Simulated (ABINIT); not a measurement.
Dielectric calculation, with input and output: P (part 1 of 3)

The run: dielectric calculation of P (Pmna, 4 atoms in the cell). Method and program: Kohn-Sham DFT of a periodic cell, LDA, PseudoDojo NC SR LDA v0.4.1 standard, no spin polarisation (ABINIT 10.8.3).

The structure derives from a Materials Project entry.

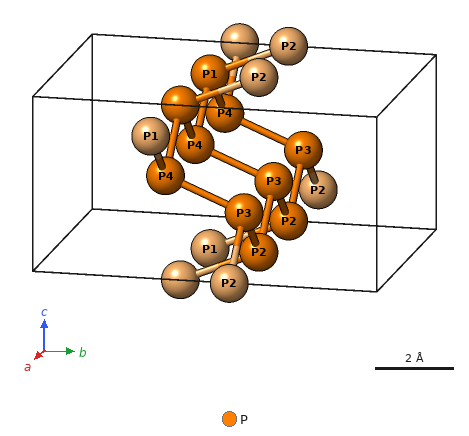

Fig. 1: The input geometry (ball-and-stick view of the 2 × 1 repeat of the cell, with the vacuum cut short, seen slightly off an axis; neighbours outside the cell are drawn fainter; atoms are numbered from 1 in the order of the input). An atom can appear more than once, as a periodic image.

Input file
```
# Datasets
ndtset 3

# Pseudopotentials
pp_dirpath "./"
pseudos "P.upf"

# Structure
acell 3.28372772 34.85703099 4.63208471 Angstrom
rprim
     1.0000000000     0.0000000000     0.0000000000
     0.0000000000     1.0000000000     0.0000000000
     0.0000000000     0.0000000000     1.0000000000
ntypat 1
znucl 15
natom 4
typat 1 1 1 1
chkprim 0
chksymtnons 0
tolsym 1.0e-6
xred
            1/2   0.9702614300   0.9078492800
            1/2   0.0297385700   0.0921507200
            0.0   0.0297385700   0.4078492800
            0.0   0.9702614300   0.5921507200

# Plane-wave basis
ecut 489.804952 eV

# k points
ngkpt 4 2 4
nshiftk 1
shiftk 0.5 0.5 0.5

# Exchange and correlation
ixc 7

# Bands and occupations
nband 10
occopt 1

# SCF cycle
nstep 80
diemac 6.0

# Output
prteig 0
prtebands 0
prtwf 0
prtden 0
prtpot 0

# Dataset 1: ground state
kptopt1 1
tolvrs1 1.0e-15
prtwf1 1

# Dataset 2: derivatives of the wave functions by k
iscf2 -3
rfelfd2 2
rfdir2 1 1 1
getwfk2 1
kptopt2 2
nqpt2 1
qpt2 0.0 0.0 0.0
tolwfr2 1.0e-18
prtwf2 1

# Dataset 3: response at q = 0 to electric field
rfelfd3 3
rfdir3 1 1 1
getwfk3 1
getddk3 2
kptopt3 2
nqpt3 1
qpt3 0.0 0.0 0.0
tolvrs3 1.0e-8
```

File mrgddb.in
```
merged_DDB
P
2
runo_DS1_DDB
runo_DS3_DDB
```

File anaddb.abi
```
ddb_filepath "merged_DDB"
output_file "anaddb.abo"
outdata_prefix "ana"
asr 1
chneut 1
dipdip 1
dieflag 2
enunit 0
```

Command:
```bash
abinit run.abi > log 2>&1
mrgddb < mrgddb.in > mrgddb.log 2>&1
anaddb anaddb.abi > anaddb.log 2>&1
```

What the program printed
```
.Version 10.8.3 of ABINIT
 DATASET    1 : space group Pm n a (# 53); Bravais oP (primitive ortho.)
================================================================================
 Values of the parameters that define the memory need for DATASET  1.
     intxc =       0    ionmov =       0      iscf =       7    lmnmax =       6
     lnmax =       6     mgfft =     256  mpssoang =       3    mqgrid =   12581
     natom =       4  nloc_mem =       1    nspden =       1   nspinor =       1
    nsppol =       1      nsym =       8    n1xccc =    2501    ntypat =       1
    occopt =       1   xclevel =       1
       mpw =       13098          nfft =      221184          nkpt =           4
================================================================================
================================================================================

 DATASET    2 : space group Pm n a (# 53); Bravais oP (primitive ortho.)
================================================================================
 Values of the parameters that define the memory need for DATASET  2 (RF).
     intxc =       0      iscf =      -3    lmnmax =       6     lnmax =       6
     mgfft =     256  mpssoang =       3    mqgrid =   12581     natom =       4
  nloc_mem =       1    nspden =       1   nspinor =       1    nsppol =       1
      nsym =       8    n1xccc =    2501    ntypat =       1    occopt =       1
   xclevel =       1
      nfft =      221184          nkpt =          16
================================================================================
================================================================================

 DATASET    3 : space group Pm n a (# 53); Bravais oP (primitive ortho.)
================================================================================
 Values of the parameters that define the memory need for DATASET  3 (RF).
     intxc =       0      iscf =       7    lmnmax =       6     lnmax =       6
     mgfft =     256  mpssoang =       3    mqgrid =   12581     natom =       4
  nloc_mem =       1    nspden =       1   nspinor =       1    nsppol =       1
      nsym =       8    n1xccc =    2501    ntypat =       1    occopt =       1
   xclevel =       1
      nfft =      221184          nkpt =          16
================================================================================
================================================================================

--------------------------------------------------------------------------------
------------- Echo of variables that govern the present computation ------------
--------------------------------------------------------------------------------
 -outvars: echo values of preprocessed input variables --------
            acell      6.2053460629E+00  6.5870242133E+01  8.7533714939E+00 Bohr
              amu      3.09737620E+01
          chkprim           0
      chksymtnons           0
           diemac      6.00000000E+00
             ecut      1.80000000E+01 Hartree
           getddk1          0
           getddk2          0
           getddk3          2
           getwfk1          0
           getwfk2          1
           getwfk3          1
             iscf1          7
             iscf2         -3
             iscf3          7
              ixc           7
           jdtset        1    2    3
           kptopt1          1
           kptopt2          2
           kptopt3          2
         kptrlatt        4    0    0      0    2    0      0    0    4
          kptrlen      2.48213843E+01
            natom           4
            nband1         10
            nband2         10
            nband3         10
           ndtset           3
            ngfft          24     256      36
             nkpt1          4
             nkpt2         16
             nkpt3         16
             nqpt1          0
             nqpt2          1
             nqpt3          1
            nstep          80
             nsym           8
           ntypat           1
        optdriver1          0
        optdriver2          1
        optdriver3          1
           prtden           0
        prtebands           0
           prteig           0
            prtwf1          1
            prtwf2          1
            prtwf3          0
           rfelfd1          0
           rfelfd2          2
           rfelfd3          3
           shiftk      5.00000000E-01  5.00000000E-01  5.00000000E-01
          spgroup          53
           tolsym      1.00000000E-06
           tolvrs1     1.00000000E-15
           tolvrs2     0.00000000E+00
           tolvrs3     1.00000000E-08
           tolwfr1     0.00000000E+00
           tolwfr2     1.00000000E-18
           tolwfr3     0.00000000E+00
            typat      1  1  1  1
           xangst      1.6418638600E+00  3.3820432734E+01  4.2052347689E+00
                       1.6418638600E+00  1.0365982561E+00  4.2684994113E-01
                       0.0000000000E+00  1.0365982561E+00  1.8891924139E+00
                       0.0000000000E+00  3.3820432734E+01  2.7428922961E+00
            xcart      3.1026730314E+00  6.3911355327E+01  7.9467420083E+00
                       3.1026730314E+00  1.9588868066E+00  8.0662948559E-01
                       0.0000000000E+00  1.9588868066E+00  3.5700562614E+00
                       0.0000000000E+00  6.3911355327E+01  5.1833152325E+00
             xred      5.0000000000E-01  9.7026143000E-01  9.0784928000E-01
                       5.0000000000E-01  2.9738570000E-02  9.2150720000E-02
                       0.0000000000E+00  2.9738570000E-02  4.0784928000E-01
                       0.0000000000E+00  9.7026143000E-01  5.9215072000E-01
            znucl       15.00000

================================================================================

 chkinp: Checking input parameters for consistency, jdtset=   1.

 chkinp: Checking input parameters for consistency, jdtset=   2.

 chkinp: Checking input parameters for consistency, jdtset=   3.

================================================================================
== DATASET  1 ==================================================================

--- !DatasetInfo
iteration_state: {dtset: 1, }
dimensions: {natom: 4, nkpt: 4, mband: 10, nsppol: 1, nspinor: 1, nspden: 1, mpw: 13098, }
cutoff_energies: {ecut:  18.0, pawecutdg:  -1.0, }
electrons: {nelect:   2.00000000E+01, charge:   0.00000000E+00, occopt:   1.00000000E+00, tsmear:   1.00000000E-02, }
meta: {optdriver: 0, ionmov: 0, optcell: 0, iscf: 7, paral_kgb: 0, }
...

 Exchange-correlation functional for the present dataset will be:
  LDA: Perdew-Wang 92 LSD fit to Ceperley-Alder data - ixc=7
  J.P.Perdew and Y.Wang, PRB 45, 13244 (1992)

 Real(R)+Recip(G) space primitive vectors, cartesian coordinates (Bohr,Bohr^-1):
 R(1)=  6.2053461  0.0000000  0.0000000  G(1)=  0.1611514  0.0000000  0.0000000
 R(2)=  0.0000000 65.8702421  0.0000000  G(2)=  0.0000000  0.0151814  0.0000000
 R(3)=  0.0000000  0.0000000  8.7533715  G(3)=  0.0000000  0.0000000  0.1142417
 Unit cell volume ucvol=  3.5779200E+03 bohr^3
 Angles (23,13,12)=  9.00000000E+01  9.00000000E+01  9.00000000E+01 degrees

 getcut: wavevector=  0.0000  0.0000  0.0000  ngfft=  24 256  36
         ecut(hartree)=     18.000   => boxcut(ratio)=   2.02509

--- Pseudopotential description ------------------------------------------------
- pspini: atom type   1  psp file is ./P.upf
  15.00000   5.00000  180309                  znucl, zion, pspdat
12 -1012 2 -1 1298                            pspcod,pspxc,lmax,lloc,mmax
     nproj     2     2     2

   5.62530616E+02                                ecore*ucvol(ha*bohr**3)
--------------------------------------------------------------------------------

================================================================================

--- !BeginCycle
iteration_state: {dtset: 1, }
solver: {iscf: 7, nstep: 80, nline: 4, wfoptalg: 0, }
tolerances: {tolvrs: 1.00E-15, }
...

     iter   Etot(hartree)      deltaE(h)  residm     vres2
 ETOT  1  -27.777638898730    -2.778E+01 1.125E-02 6.523E+01
 ETOT  2  -27.807355831709    -2.972E-02 8.936E-06 9.883E+00
 ETOT  3  -27.807526826464    -1.710E-04 3.283E-06 2.457E+00
 ETOT  4  -27.807526637575     1.889E-07 5.914E-07 1.851E+00
 ETOT  5  -27.807543066649    -1.643E-05 1.689E-07 1.628E-01
 ETOT  6  -27.807543330214    -2.636E-07 6.163E-09 3.004E-02
 ETOT  7  -27.807543376833    -4.662E-08 1.019E-09 6.306E-03
 ETOT  8  -27.807543397917    -2.108E-08 3.596E-10 1.911E-03
 ETOT  9  -27.807543402105    -4.188E-09 8.688E-11 4.176E-04
 ETOT 10  -27.807543402497    -3.919E-10 9.543E-12 6.770E-05
 ETOT 11  -27.807543402531    -3.479E-11 6.346E-13 1.394E-05
 ETOT 12  -27.807543402527     4.221E-12 1.860E-14 2.201E-06
 ETOT 13  -27.807543402528    -7.425E-13 1.847E-14 4.074E-07
 ETOT 14  -27.807543402546    -1.854E-11 3.703E-14 1.036E-07
 ETOT 15  -27.807543402535     1.161E-11 1.653E-14 4.277E-08
 ETOT 16  -27.807543402543    -7.802E-12 3.077E-15 5.734E-09
 ETOT 17  -27.807543402531     1.139E-11 1.282E-16 1.294E-09
 ETOT 18  -27.807543402532    -6.217E-13 5.226E-17 2.135E-10
 ETOT 19  -27.807543402538    -6.455E-12 4.026E-17 4.689E-11
 ETOT 20  -27.807543402533     5.326E-12 2.314E-18 1.240E-11
 ETOT 21  -27.807543402538    -4.800E-12 3.905E-19 3.385E-12
 ETOT 22  -27.807543402535     2.231E-12 1.049E-20 9.613E-13
 ETOT 23  -27.807543402538    -2.437E-12 3.043E-20 2.144E-13
 ETOT 24  -27.807543402526     1.200E-11 3.745E-20 4.752E-14
 ETOT 25  -27.807543402532    -5.880E-12 8.390E-21 6.811E-15
 ETOT 26  -27.807543402528     4.203E-12 1.215E-22 1.234E-15
 ETOT 27  -27.807543402533    -5.791E-12 4.536E-24 3.137E-16

 At SCF step   27       vres2   =  3.14E-16 < tolvrs=  1.00E-15 =>converged.

 Cartesian components of stress tensor (hartree/bohr^3)
  sigma(1 1)=  2.70349296E-05  sigma(3 2)=  0.00000000E+00
  sigma(2 2)= -7.81185057E-07  sigma(3 1)=  0.00000000E+00
  sigma(3 3)=  8.16371764E-06  sigma(2 1)=  0.00000000E+00

--- !ResultsGS
iteration_state: {dtset: 1, }
comment   : Summary of ground state results
lattice_vectors:
- [  6.2053461,   0.0000000,   0.0000000, ]
- [  0.0000000,  65.8702421,   0.0000000, ]
- [  0.0000000,   0.0000000,   8.7533715, ]
lattice_lengths: [   6.20535,   65.87024,    8.75337, ]
lattice_angles: [ 90.000,  90.000,  90.000, ] # degrees, (23, 13, 12)
lattice_volume:   3.5779200E+03
convergence: {deltae: -5.791E-12, res2:  3.137E-16, residm:  4.536E-24, diffor: null, }
etotal    :  -2.78075434E+01
entropy   :   0.00000000E+00
fermie    :  -1.55147157E-01
cartesian_stress_tensor: # hartree/bohr^3
- [  2.70349296E-05,   0.00000000E+00,   0.00000000E+00, ]
- [  0.00000000E+00,  -7.81185057E-07,   0.00000000E+00, ]
- [  0.00000000E+00,   0.00000000E+00,   8.16371764E-06, ]
pressure_GPa:  -3.3753E-01
xred      :
- [  5.0000E-01,   9.7026E-01,   9.0785E-01,  P]
- [  5.0000E-01,   2.9739E-02,   9.2151E-02,  P]
- [  0.0000E+00,   2.9739E-02,   4.0785E-01,  P]
- [  0.0000E+00,   9.7026E-01,   5.9215E-01,  P]
cartesian_forces: # hartree/bohr
- [ -0.00000000E+00,  -4.86231254E-04,   2.65508269E-03, ]
- [ -0.00000000E+00,   4.86231254E-04,  -2.65508269E-03, ]
- [ -0.00000000E+00,   4.86231254E-04,   2.65508269E-03, ]
- [ -0.00000000E+00,  -4.86231254E-04,  -2.65508269E-03, ]
force_length_stats: {min:   2.69923784E-03, max:   2.69923784E-03, mean:   2.69923784E-03, }
...

 Integrated electronic density in atomic spheres:
 ------------------------------------------------
 Atom  Sphere_radius  Integrated_density
    1        2.00000          2.78514145
    2        2.00000          2.78514145
    3        2.00000          2.78514145
    4        2.00000          2.78514145
================================================================================

 ----iterations are completed or convergence reached----

 Mean square residual over all n,k,spin=   25.838E-25; max=  45.356E-25
 reduced coordinates (array xred) for    4 atoms
       0.500000000000      0.970261430000      0.907849280000
       0.500000000000      0.029738570000      0.092150720000
       0.000000000000      0.029738570000      0.407849280000
       0.000000000000      0.970261430000      0.592150720000
 rms dE/dt=  2.2847E-02; max dE/dt=  3.2028E-02; dE/dt below (all hartree)
    1       0.000000000000      0.032028170438     -0.023240925136
    2       0.000000000000     -0.032028170438      0.023240925136
    3       0.000000000000     -0.032028170438     -0.023240925136
    4       0.000000000000      0.032028170438      0.023240925136

 cartesian coordinates (angstrom) at end:
    1      1.64186386000000    33.82043273391172     4.20523476887251
    2      1.64186386000000     1.03659825608828     0.42684994112749
    3      0.00000000000000     1.03659825608828     1.88919241387251
    4      0.00000000000000    33.82043273391172     2.74289229612749

 cartesian forces (hartree/bohr) at end:
    1     -0.00000000000000    -0.00048623125406     0.00265508269042
    2     -0.00000000000000     0.00048623125406    -0.00265508269042
    3     -0.00000000000000     0.00048623125406     0.00265508269042
    4     -0.00000000000000    -0.00048623125406    -0.00265508269042
 frms,max,avg= 1.5584057E-03 2.6550827E-03   0.000E+00  0.000E+00  0.000E+00 h/b

 cartesian forces (eV/Angstrom) at end:
    1     -0.00000000000000    -0.02500301637241     0.13652984135461
    2     -0.00000000000000     0.02500301637241    -0.13652984135461
    3     -0.00000000000000     0.02500301637241     0.13652984135461
    4     -0.00000000000000    -0.02500301637241    -0.13652984135461
 frms,max,avg= 8.0136443E-02 1.3652984E-01   0.000E+00  0.000E+00  0.000E+00 e/A
 length scales=  6.205346062852 65.870242133380  8.753371493905 bohr
              =  3.283727720000 34.857030990000  4.632084710000 angstroms
 Fermi (or HOMO) energy (hartree) =  -0.15515   Average Vxc (hartree)=  -0.06550
 Eigenvalues (hartree) for nkpt=   4  k points:
 kpt#   1, nband= 10, wtk=  0.25000, kpt=  0.1250  0.2500  0.1250 (reduced coord)
  -0.68319   -0.59832   -0.47963   -0.36161   -0.30728   -0.30270   -0.27901   -0.24350
  -0.18648   -0.15515
 prteigrs : prtvol=0 or 1, do not print more k-points.

--- !EnergyTerms
iteration_state     : {dtset: 1, }
comment             : Components of total free energy in Hartree
kinetic             :  1.00555523448963E+01
hartree             :  1.96709331110713E+02
xc                  : -8.15340723120167E+00
Ewald energy        :  1.75335393935254E+02
psp_core            :  1.57222803875065E-01
local_psp           : -4.06178290928387E+02
non_local_psp       :  4.26665456231664E+00
total_energy        : -2.78075434025334E+01
total_energy_eV     : -7.56681804078217E+02
band_energy         : -7.31229091299261E+00
...

 Cartesian components of stress tensor (hartree/bohr^3)
  sigma(1 1)=  2.70349296E-05  sigma(3 2)=  0.00000000E+00
  sigma(2 2)= -7.81185057E-07  sigma(3 1)=  0.00000000E+00
  sigma(3 3)=  8.16371764E-06  sigma(2 1)=  0.00000000E+00

-Cartesian components of stress tensor (GPa)         [Pressure= -3.3753E-01 GPa]
- sigma(1 1)=  7.95395090E-01  sigma(3 2)=  0.00000000E+00
- sigma(2 2)= -2.29832579E-02  sigma(3 1)=  0.00000000E+00
- sigma(3 3)=  2.40184865E-01  sigma(2 1)=  0.00000000E+00

================================================================================
== DATASET  2 ==================================================================

--- !DatasetInfo
iteration_state: {dtset: 2, }
dimensions: {natom: 4, nkpt: 16, mband: 10, nsppol: 1, nspinor: 1, nspden: 1, mpw: 13098, }
cutoff_energies: {ecut:  18.0, pawecutdg:  -1.0, }
electrons: {nelect:   2.00000000E+01, charge:   0.00000000E+00, occopt:   1.00000000E+00, tsmear:   1.00000000E-02, }
meta: {optdriver: 1, rfelfd: 2, }
...

 mkfilename : getwfk/=0, take file _WFK from output of DATASET   1.

 Exchange-correlation functional for the present dataset will be:
  LDA: Perdew-Wang 92 LSD fit to Ceperley-Alder data - ixc=7
  J.P.Perdew and Y.Wang, PRB 45, 13244 (1992)

 Real(R)+Recip(G) space primitive vectors, cartesian coordinates (Bohr,Bohr^-1):
 R(1)=  6.2053461  0.0000000  0.0000000  G(1)=  0.1611514  0.0000000  0.0000000
 R(2)=  0.0000000 65.8702421  0.0000000  G(2)=  0.0000000  0.0151814  0.0000000
 R(3)=  0.0000000  0.0000000  8.7533715  G(3)=  0.0000000  0.0000000  0.1142417
 Unit cell volume ucvol=  3.5779200E+03 bohr^3
 Angles (23,13,12)=  9.00000000E+01  9.00000000E+01  9.00000000E+01 degrees
 setup1 : take into account q-point for computing boxcut.

 getcut: wavevector=  0.0000  0.0000  0.0000  ngfft=  24 256  36
         ecut(hartree)=     18.000   => boxcut(ratio)=   2.02509
```

A run of the ABINIT calculation behind this (4 atoms in its input) needed 74 s of wall time on 4 MPI ranks of AMD EPYC 9R45 (Zen 5). The host was shared with other jobs, which can slow a run.
